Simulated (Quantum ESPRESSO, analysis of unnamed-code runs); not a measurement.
**AlN (P6_3mc):C_N (−1), modes by finite differences (Quantum ESPRESSO)**

Aim: the highest vibrational modes at C_N in AlN (P6_3mc), charge −1, from forces under small displacements. Model: a cell of 32 host atoms with 1 N taken out and 1 C put in.

Program: Quantum ESPRESSO 7.5. Level of theory: Quantum ESPRESSO plane-wave DFT, PBE, GBRV 1.5 PBE potentials; relaxation and finite-displacement force constants of a defect supercell. Results are calculated unless marked as measured.

### Step 1. Starting point

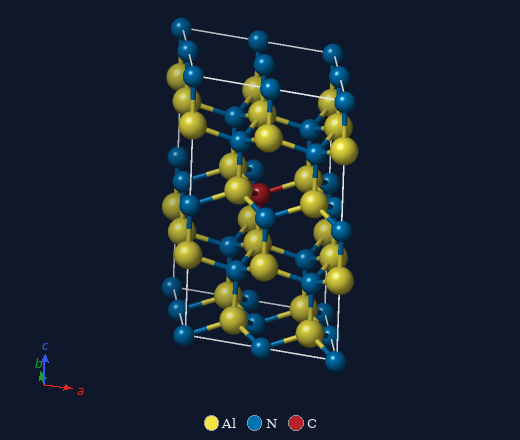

The cell as given, slightly off an axis (aluminium yellow, nitrogen blue, carbon red). Bonds to atoms that aren't drawn are left out. Some periodic images of atoms are drawn too.

The cell holds 32 atoms: 16 Al, 15 N and 1 C. Cell: a = 6.265 Å, b = 6.265 Å, c = 10.048 Å, α = 90.0°, β = 90.0°, γ = 120.0°. It derives from AlN. Nearest the centre at fractional (0.833, 0.667, 0.440): C27 at 0.02 Å, Al26 at 1.89 Å, Al25 at 1.90 Å, Al10 at 1.90 Å, Al18 at 1.91 Å, N24 at 3.07 Å, N16 at 3.09 Å, N20 at 3.09 Å. The cell carries charge −1.

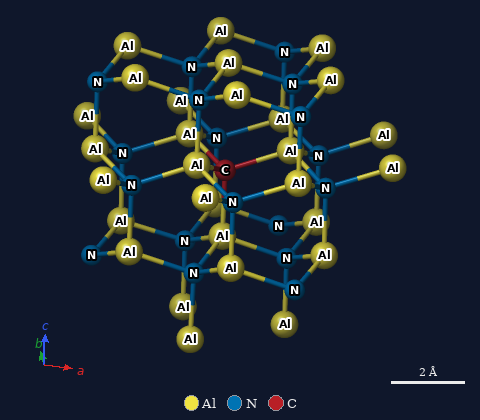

The atoms within 5 Å of the centre.

The host's cell was relaxed beforehand at this level; the supercell's shortest repeat is 6.3 Å, and it is sampled at the zone centre.

### Step 2. Relaxation

Harmonic modes want a structure without forces; the start is slightly displaced and has no symmetry.

pw.in reads:

```
&CONTROL
  calculation = 'relax'
  prefix = 'pwscf'
  outdir = './tmp'
  pseudo_dir = './pseudo'
  tprnfor = .true.
  disk_io = 'low'
  nstep = 90
  forc_conv_thr = 0.00047
  etot_conv_thr = 0.0001
/
&SYSTEM
  ibrav = 0
  nat = 32
  ntyp = 3
  ecutwfc = 45
  ecutrho = 360
  nbnd = 72
  occupations = 'smearing'
  smearing = 'fd'
  degauss = 0.00073499
  tot_charge = -1
  nosym = .true.
/
&ELECTRONS
  conv_thr = 3d-08
  electron_maxstep = 100
  mixing_beta = 0.5
/
&IONS
  ion_dynamics = 'bfgs'
/
ATOMIC_SPECIES
Al    26.9815 al_pbe_v1.uspp.F.UPF
N     14.0070 n_pbe_v1.2.uspp.F.UPF
C     12.0110 c_pbe_v1.2.uspp.F.UPF
CELL_PARAMETERS angstrom
   6.2647226299    0.0000000001    0.0000000000
  -3.1323614149    5.4254089998    0.0000000000
   0.0000000000    0.0000000000   10.0476192050
ATOMIC_POSITIONS crystal
Al     0.3337492616    0.1674926273    0.2492384441
Al     0.1639057379    0.3320762755    0.4981672819
N      0.3353300329    0.1703720499    0.4396174873
N      0.1658581748    0.3346876349    0.1908850913
Al     0.3322994702    0.1640941362    0.7496040323
Al     0.1664732499    0.3296168929    0.9989645316
N      0.3269984870    0.1631013917    0.9376027883
N      0.1643516741    0.3298291389    0.6907572661
Al     0.3334502431    0.6661498442    0.2458904542
Al     0.1653097934    0.8331992411    0.4998168600
N      0.3290092008    0.6653457878    0.4388914757
N      0.1661965872    0.8362664741    0.1891467367
Al     0.3344780330    0.6691117983    0.7487764502
Al     0.1665519142    0.8336387428    0.9997429213
N      0.3305053656    0.6668771751    0.9423808732
N      0.1641502411    0.8357093292    0.6905304805
Al     0.8345627685    0.1721973537    0.2507856727
Al     0.6638981459    0.3335393551    0.5005086367
N      0.8338253671    0.1685547538    0.4402529948
N      0.6702528868    0.3373105170    0.1893436079
Al     0.8331792528    0.1653857268    0.7498376999
Al     0.6630232767    0.3317317002    0.9993548029
N      0.8370684360    0.1698329388    0.9383764153
N      0.6656582744    0.3351218732    0.6873778324
Al     0.8320898518    0.6663976892    0.2515242884
Al     0.6678650113    0.8324286656    0.4990974584
C      0.8348403803    0.6708788711    0.4397133034
N      0.6664269585    0.8343081622    0.1901720008
Al     0.8313208966    0.6635865272    0.7496305018
Al     0.6672166087    0.8365574084    1.0006226920
N      0.8341994859    0.6685145838    0.9398449098
N      0.6691783698    0.8333184065    0.6912232242
K_POINTS gamma
```

Started as:

```
OMP_NUM_THREADS=1 mpirun -n 4 pw.x -in pw.in > pw.out
```

The log of the run:

```text
[shortened: banners, details of potentials and solvers, and blank lines are left out]
     gamma-point specific algorithms are used
     bravais-lattice index     =            0
     lattice parameter (alat)  =      11.8386  a.u.
     unit-cell volume          =    2304.5923 (a.u.)^3
     number of atoms/cell      =           32
     number of atomic types    =            3
     number of electrons       =       128.00
     number of Kohn-Sham states=           72
     kinetic-energy cutoff     =      45.0000  Ry
     charge density cutoff     =     360.0000  Ry
     scf convergence threshold =      3.0E-08
     mixing beta               =       0.5000
     number of iterations used =            8  plain     mixing
     energy convergence thresh.=      1.0E-04
     force convergence thresh. =      4.7E-04
     Exchange-correlation= SLA  PW   PBE  PBE
                           (   1   4   3   4   0   0   0)
     nstep                     =           90
     crystal axes: (cart. coord. in units of alat)
               a(1) = (   1.000000   0.000000   0.000000 )
               a(2) = (  -0.500000   0.866025   0.000000 )
               a(3) = (   0.000000   0.000000   1.603841 )
     PseudoPot. # 1 for Al read from file:
     al_pbe_v1.uspp.F.UPF
     Pseudo is Ultrasoft + core correction, Zval =  3.0
[...]
PseudoPot. # 2 for N  read from file:
     n_pbe_v1.2.uspp.F.UPF
     Pseudo is Ultrasoft + core correction, Zval =  5.0
     PseudoPot. # 3 for C  read from file:
     c_pbe_v1.2.uspp.F.UPF
     Pseudo is Ultrasoft + core correction, Zval =  4.0
     atomic species   valence    mass     pseudopotential
     Al                3.00    26.98150     Al( 1.00)
     N                 5.00    14.00700     N ( 1.00)
     C                 4.00    12.01100     C ( 1.00)
     No symmetry found
     site n.     atom                  positions (alat units)
         1        Al     tau(   1) = (   0.2500029   0.1450529   0.3997388  )
         2        Al     tau(   2) = (  -0.0021324   0.2875865   0.7989811  )
         3        N      tau(   3) = (   0.2501440   0.1475465   0.7050766  )
         4        N      tau(   4) = (  -0.0014856   0.2898480   0.3061493  )
[...]
number of k points=     1  Fermi-Dirac smearing, width (Ry)=  0.0007
                       cart. coord. in units 2pi/alat
        k(    1) = (   0.0000000   0.0000000   0.0000000), wk =   2.0000000
     Dense  grid:   132967 G-vectors     FFT dimensions: (  72,  72, 120)
     Smooth grid:    46946 G-vectors     FFT dimensions: (  54,  54,  81)
     starting charge     126.9604, renormalised to     128.0000
     Self-consistent Calculation
     iteration #  1     ecut=    45.00 Ry     beta= 0.50
     total energy              =    -419.58485339 Ry
     estimated scf accuracy    <       9.86797167 Ry
     iteration #  2     ecut=    45.00 Ry     beta= 0.50
     total energy              =    -422.37754917 Ry
     estimated scf accuracy    <       0.95077009 Ry
     iteration #  3     ecut=    45.00 Ry     beta= 0.50
     total energy              =    -422.45053277 Ry
     estimated scf accuracy    <       0.11231320 Ry
[...]
[... 91 further cycles ...]
[...]
estimated scf accuracy    <       0.00000003 Ry
     iteration #  4     ecut=    45.00 Ry     beta= 0.50
     total energy              =    -422.50671645 Ry
     estimated scf accuracy    <          7.5E-09 Ry
     iteration #  5     ecut=    45.00 Ry     beta= 0.50
     total energy              =    -422.50671645 Ry
     estimated scf accuracy    <          1.9E-09 Ry
     iteration #  6     ecut=    45.00 Ry     beta= 0.50
     End of self-consistent calculation
          k = 0.0000 0.0000 0.0000 (  5877 PWs)   bands (ev):
    -8.0837  -7.2430  -7.0487  -6.1741  -6.1739  -6.0980  -5.8973  -5.8216
    -5.7637  -5.7635  -5.7243  -5.7238  -5.5928  -5.3767  -5.3764  -1.3316
     1.0568   1.3072   1.3259   1.3262   1.3629   1.3634   1.4628   1.6363
     1.7961   1.7964   2.8572   2.9842   2.9844   3.6858   3.6861   3.7289
[...]
the Fermi energy is    10.1428 ev
!    total energy              =    -422.50671645 Ry
     estimated scf accuracy    <          9.8E-11 Ry
     smearing contrib. (-TS)   =       0.00000000 Ry
     internal energy E=F+TS    =    -422.50671645 Ry
     The total energy is F=E-TS. E is the sum of the following terms:
     one-electron contribution =     -16.42947869 Ry
     hartree contribution      =      90.97798383 Ry
     xc contribution           =    -157.57625081 Ry
     ewald contribution        =    -339.47897078 Ry
     convergence has been achieved in   6 iterations
     Forces acting on atoms (cartesian axes, Ry/au):
     atom    1 type  1   force =    -0.00008538   -0.00011663    0.00018093
     atom    2 type  1   force =    -0.00000763   -0.00000402    0.00018982
     atom    3 type  2   force =    -0.00009048   -0.00000625   -0.00010534
     atom    4 type  2   force =     0.00004071   -0.00013798   -0.00061830
[...]
Total force =     0.001197     Total SCF correction =     0.000018
     Energy error            =      4.0E-06 Ry
     Gradient error          =      6.2E-04 Ry/Bohr
     number of scf cycles    =  14
     number of bfgs steps    =  13
     energy             old  =    -422.5067124091 Ry
     energy             new  =    -422.5067164512 Ry
     CASE: energy            _new < energy            _old
     new trust radius        =       0.0014174084 bohr
     new conv_thr            =       0.0000000003 Ry
ATOMIC_POSITIONS (crystal)
Al               0.3341019508        0.1660189956        0.2485577196
Al               0.1661377813        0.3338599478        0.4947693617
N                0.3342446053        0.1658520188        0.4411725868
N                0.1661812688        0.3339552327        0.1938560059
[...]
Self-consistent Calculation
     iteration #  1     ecut=    45.00 Ry     beta= 0.50
     total energy              =    -422.50671799 Ry
     estimated scf accuracy    <       0.00000148 Ry
     iteration #  2     ecut=    45.00 Ry     beta= 0.50
     total energy              =    -422.50671819 Ry
     estimated scf accuracy    <       0.00000012 Ry
     iteration #  3     ecut=    45.00 Ry     beta= 0.50
     total energy              =    -422.50671821 Ry
     estimated scf accuracy    <       0.00000004 Ry
     iteration #  4     ecut=    45.00 Ry     beta= 0.50
     total energy              =    -422.50671822 Ry
     estimated scf accuracy    <          4.0E-09 Ry
     iteration #  5     ecut=    45.00 Ry     beta= 0.50
     total energy              =    -422.50671822 Ry
     estimated scf accuracy    <          6.3E-10 Ry
     iteration #  6     ecut=    45.00 Ry     beta= 0.50
     End of self-consistent calculation
          k = 0.0000 0.0000 0.0000 (  5877 PWs)   bands (ev):
    -8.0835  -7.2432  -7.0484  -6.1738  -6.1736  -6.0977  -5.8972  -5.8218
    -5.7635  -5.7634  -5.7244  -5.7240  -5.5921  -5.3767  -5.3764  -1.3328
     1.0567   1.3078   1.3261   1.3262   1.3632   1.3637   1.4627   1.6362
     1.7960   1.7962   2.8575   2.9843   2.9845   3.6857   3.6860   3.7291
[...]
the Fermi energy is    10.1425 ev
!    total energy              =    -422.50671822 Ry
     estimated scf accuracy    <          3.7E-11 Ry
     smearing contrib. (-TS)   =       0.00000000 Ry
     internal energy E=F+TS    =    -422.50671822 Ry
     The total energy is F=E-TS. E is the sum of the following terms:
     one-electron contribution =     -16.42867175 Ry
     hartree contribution      =      90.97780393 Ry
     xc contribution           =    -157.57629376 Ry
     ewald contribution        =    -339.47955664 Ry
     convergence has been achieved in   6 iterations
     Forces acting on atoms (cartesian axes, Ry/au):
     atom    1 type  1   force =    -0.00001988   -0.00001950    0.00014274
     atom    2 type  1   force =     0.00001572    0.00001565    0.00016305
     atom    3 type  2   force =    -0.00006345   -0.00006664   -0.00001264
     atom    4 type  2   force =     0.00003697   -0.00014136   -0.00043279
[...]
Total force =     0.000758     Total SCF correction =     0.000009
     Energy error            =      1.8E-06 Ry
     Gradient error          =      4.3E-04 Ry/Bohr
     bfgs converged in  15 scf cycles and  14 bfgs steps
     (criteria: energy <  1.0E-04 Ry, force <  4.7E-04 Ry/Bohr)
     End of BFGS Geometry Optimization
     Final energy             =    -422.5067182222 Ry
Begin final coordinates
ATOMIC_POSITIONS (crystal)
Al               0.3341019508        0.1660189956        0.2485577196
Al               0.1661377813        0.3338599478        0.4947693617
N                0.3342446053        0.1658520188        0.4411725868
N                0.1661812688        0.3339552327        0.1938560059
[...]
End final coordinates
   JOB DONE.
```

The job ended after 61 s (4 MPI ranks of Arm Neoverse V1, shared host; peak memory 0.44 GiB; 4.1 min of CPU time).

The steps of the relaxation:

| step | energy less that of the first step (eV) |
| --- | --- |
| 0 | 0.0000 |
| 1 | -0.3108 |
| 2 | -0.4012 |
| 3 | -0.4143 |
| 4 | -0.4248 |
| 5 | -0.4299 |
| 6 | -0.4343 |
| 7 | -0.4363 |
| 8 | -0.4372 |
| 9 | -0.4376 |
| 10 | -0.4379 |
| 11 | -0.4380 |
| 12 | -0.4381 |
| 13 | -0.4382 |
| 14 | -0.4382 |

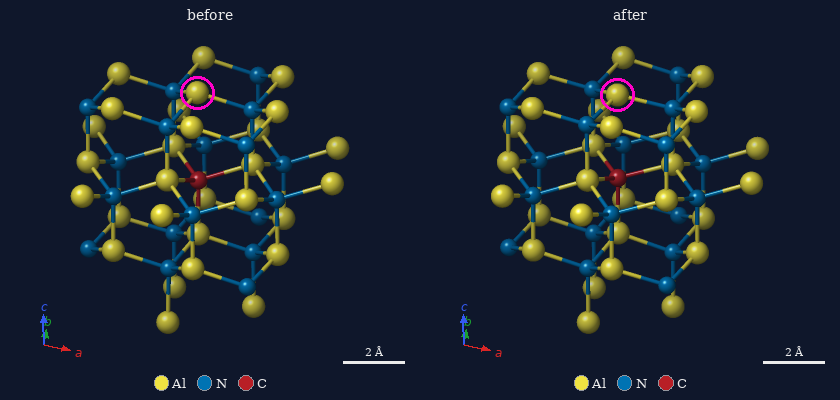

Before and after: the atoms that start within 5 Å of the centre. Al29, which moves most, is ringed if it is among them.

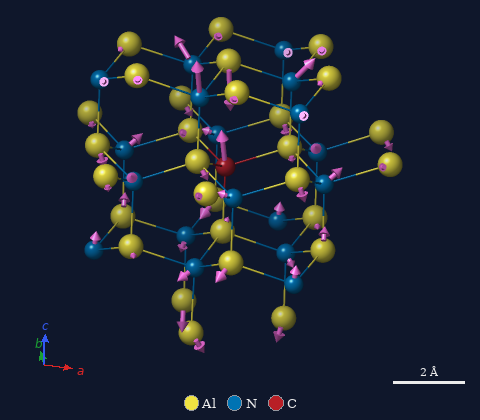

Displacements in the relaxation near the centre, exaggerated; the longest in the cell stands for 0.10 Å.

The atoms that moved most (Å):

| atom | dx | dy | dz | length |
| --- | --- | --- | --- | --- |
| Al29 | -0.002 | 0.019 | -0.099 | 0.101 |
| N24 | 0.007 | -0.034 | 0.080 | 0.087 |
| C27 | -0.001 | -0.020 | 0.073 | 0.075 |
| N16 | 0.042 | 0.003 | 0.048 | 0.064 |
| N32 | -0.044 | 0.016 | 0.042 | 0.063 |
| N7 | 0.012 | 0.029 | 0.042 | 0.052 |
| Al30 | 0.007 | -0.018 | -0.045 | 0.049 |
| Al17 | -0.007 | -0.034 | -0.022 | 0.041 |

Final coordinates:

```xyz
32
Lattice="6.2647 0.0000 0.0000 -3.1324 5.4254 0.0000 0.0000 0.0000 10.0476" Properties=species:S:1:pos:R:3 pbc="T T T"
Al    1.5730    0.9007    2.4974
Al   -0.0050    1.8113    4.9713
N     1.5744    0.8998    4.4327
N    -0.0050    1.8118    1.9478
Al    1.5618    0.9064    7.5199
Al   -0.0048    1.8112   10.0485
N     1.5496    0.9136    9.4627
N    -0.0050    1.8110    6.9303
Al   -0.0051    3.6337    2.4979
Al   -1.5723    4.5235    5.0069
N    -0.0051    3.6350    4.4330
N    -1.5638    4.5286    1.8862
Al   -0.0050    3.6202    7.5198
Al   -1.5766    4.5206   10.0092
N    -0.0049    3.6061    9.4623
N    -1.5477    4.5374    6.9866
Al    4.6817    0.9007    2.4974
Al    3.1274    1.8129    5.0067
N     4.6805    0.8997    4.4327
N     3.1274    1.8034    1.8861
Al    4.6931    0.9064    7.5200
Al    3.1273    1.8179   10.0093
N     4.7054    0.9139    9.4628
N     3.1274    1.7838    6.9866
Al    3.1273    3.6203    2.5374
Al    1.5623    4.5236    5.0070
C     3.1273    3.6202    4.4909
N     1.5536    4.5286    1.8861
Al    3.1274    3.6194    7.4329
Al    1.5668    4.5208   10.0093
N     3.1274    3.6199    9.4182
N     1.5377    4.5373    6.9867
```

First to last step the energy falls by 0.438 eV; the largest move, 0.10 Å, is that of Al29.

### Step 3. Displaced atoms

Forces at +u and −u give one row of force constants by a central difference; the threshold is tighter, since small differences of forces are read.

5 atoms, the light atom and those nearest to it (Al10, Al18, Al25, Al26 and C27) are moved by ±0.015 Å along x, y and z, one at a time: 30 runs. The first:

pw.in reads:

```
&CONTROL
  calculation = 'scf'
  prefix = 'pwscf'
  outdir = './tmp'
  pseudo_dir = './pseudo'
  tprnfor = .true.
  disk_io = 'low'
/
&SYSTEM
  ibrav = 0
  nat = 32
  ntyp = 3
  ecutwfc = 45
  ecutrho = 360
  nbnd = 72
  occupations = 'smearing'
  smearing = 'fd'
  degauss = 0.00073499
  tot_charge = -1
  nosym = .true.
/
&ELECTRONS
  conv_thr = 6d-10
  electron_maxstep = 100
  mixing_beta = 0.5
  startingpot = 'file'
  startingwfc = 'file'
/
ATOMIC_SPECIES
Al    26.9815 al_pbe_v1.uspp.F.UPF
N     14.0070 n_pbe_v1.2.uspp.F.UPF
C     12.0110 c_pbe_v1.2.uspp.F.UPF
CELL_PARAMETERS angstrom
   6.2647226299    0.0000000001    0.0000000000
  -3.1323614149    5.4254089998    0.0000000000
   0.0000000000    0.0000000000   10.0476192050
ATOMIC_POSITIONS crystal
Al     0.3341019508    0.1660189956    0.2485577196
Al     0.1661377813    0.3338599478    0.4947693617
[... 7 atom lines left out ...]
Al     0.1682958388    0.8337710122    0.4983200733
[... 7 atom lines left out ...]
Al     0.6662895405    0.3341568480    0.4983005334
[... 6 atom lines left out ...]
Al     0.8328300080    0.6672869702    0.2525398293
Al     0.6662707385    0.8337751967    0.4983288875
C      0.8328207593    0.6672586754    0.4469661180
[... 1 atom line left out ...]
Al     0.8327670766    0.6671260898    0.7397687368
[... 2 atom lines left out ...]
N      0.6636026871    0.8363119813    0.6953615998
K_POINTS gamma
```

The log of the run:

```text
[shortened: banners, details of potentials and solvers, and blank lines are left out]
[banner, memory and clock lines left out]
     gamma-point specific algorithms are used
     bravais-lattice index     =            0
     lattice parameter (alat)  =      11.8386  a.u.
     unit-cell volume          =    2304.5923 (a.u.)^3
     number of atoms/cell      =           32
     number of atomic types    =            3
     number of electrons       =       128.00
     number of Kohn-Sham states=           72
     kinetic-energy cutoff     =      45.0000  Ry
     charge density cutoff     =     360.0000  Ry
     scf convergence threshold =      6.0E-10
     mixing beta               =       0.5000
     number of iterations used =            8  plain     mixing
     Exchange-correlation= SLA  PW   PBE  PBE
                           (   1   4   3   4   0   0   0)
     crystal axes: (cart. coord. in units of alat)
               a(1) = (   1.000000   0.000000   0.000000 )
[...]
The initial density is read from file :
     ./tmp/pwscf.save/charge-density
     Self-consistent Calculation
     iteration #  1     ecut=    45.00 Ry     beta= 0.50
     total energy              =    -422.50627218 Ry
     estimated scf accuracy    <       0.00076253 Ry
     iteration #  2     ecut=    45.00 Ry     beta= 0.50
[...]
total energy              =    -422.50651077 Ry
     estimated scf accuracy    <          1.6E-09 Ry
     iteration #  8     ecut=    45.00 Ry     beta= 0.50
[...]
k = 0.0000 0.0000 0.0000 (  5877 PWs)   bands (ev):
    -8.0846  -7.2432  -7.0553  -6.1749  -6.1735  -6.0982  -5.9039  -5.8233
[...]
the Fermi energy is    10.1424 ev
!    total energy              =    -422.50651077 Ry
     estimated scf accuracy    <          1.4E-10 Ry
[...]
convergence has been achieved in   8 iterations
     Forces acting on atoms (cartesian axes, Ry/au):
     atom    1 type  1   force =     0.00009974   -0.00000513    0.00012831
[...]
Total force =     0.016913     Total SCF correction =     0.000023
```

Wall time 5.1 s (4 MPI ranks); peak memory 0.42 GiB; 20 s of CPU time.

Force on C27 when it is itself moved (eV/Å):

| move | Fx | Fy | Fz |
| --- | --- | --- | --- |
| −x | 0.3894 | -0.0086 | -0.0014 |
| +x | -0.3884 | -0.0085 | -0.0013 |
| −y | 0.0005 | 0.3953 | -0.0014 |
| +y | 0.0006 | -0.3823 | -0.0013 |
| −z | 0.0005 | -0.0010 | 0.2489 |
| +z | 0.0005 | -0.0011 | -0.2289 |

The 30 runs took 2.7 min together.

### Step 4. The modes

The force constants among the moved atoms are symmetrised, corrected on the diagonal by the sum over all atoms, weighted by the masses and diagonalised.

Frequencies (cm⁻¹): 295, 318, 318, 380, 381, 415, 435, 439, 439, 498, 498, 569, 681, 835, 836.

The highest, neighbours within 1.3 cm⁻¹ together:

| mode (cm⁻¹) | modes | mostly on | share |
| --- | --- | --- | --- |
| 835 | 2 | C27 | 0.81 |
| 681 | 1 | C27 | 0.68 |
| 569 | 1 | 4 Al atoms | 0.92 |
| 498 | 2 | 3 Al atoms | 0.99 |
| 439 | 2 | Al25 | 0.87 |
| 435 | 1 | 4 Al atoms | 1.00 |
| 415 | 1 | 3 Al atoms | 1.00 |
| 380 | 2 | 4 Al atoms | 0.99 |

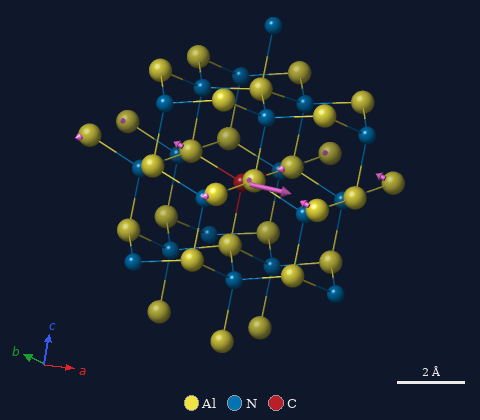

Displacements in the mode at 835 cm⁻¹; arrows are exaggerated.

With one mass changed (modes that lie mostly on that atom and can be followed):

| atom | new mass (u) | mode (cm⁻¹) | with the new mass (cm⁻¹) | old over new |
| --- | --- | --- | --- | --- |
| C27 | 13.003 | 836 | 809 | 1.032 |
| C27 | 13.003 | 835 | 809 | 1.032 |
| C27 | 13.003 | 681 | 663 | 1.026 |

### Step 5. What came out

```
atoms displaced      : 5
highest modes        : 835 (2 modes), 681, 569, 498 (2 modes) cm⁻¹
highest mode lies on : C27, share 0.81
```

The highest mode lies at 835 cm⁻¹, with a share of 0.81 on C27. In the relaxed cell the nearest neighbours of C27 are Al26 at 1.88 Å, Al10 at 1.88 Å and Al18 at 1.88 Å. A mass of 13.00 u on C27 moves the 836 cm⁻¹ mode to 809 cm⁻¹, a ratio of 1.032 against 1.040 for the atom alone on a fixed wall. The host's spectrum isn't part of this session; modes inside it are discrete here only because the other atoms are held. The runs told in this session's steps took 3.7 min of wall time together, on 4 MPI ranks. Limits: harmonic modes at zero temperature, one cell at the zone centre, and PBE's own bond lengths, which move frequencies by a few per cent; hydrogen in a bridge or a short hydrogen bond is strongly anharmonic, and modes on the outer displaced atoms depend on the cut.

[Logs are printed without paths, hosts, clocks, repeated set-up lines and the standing remarks that a program may print on its own settings, such as how far it seeks lower states.]

[Hosts, paths, dates, database ids (printed as entryN), source tags and the programs' standing remarks are cut or masked in the printed files.]
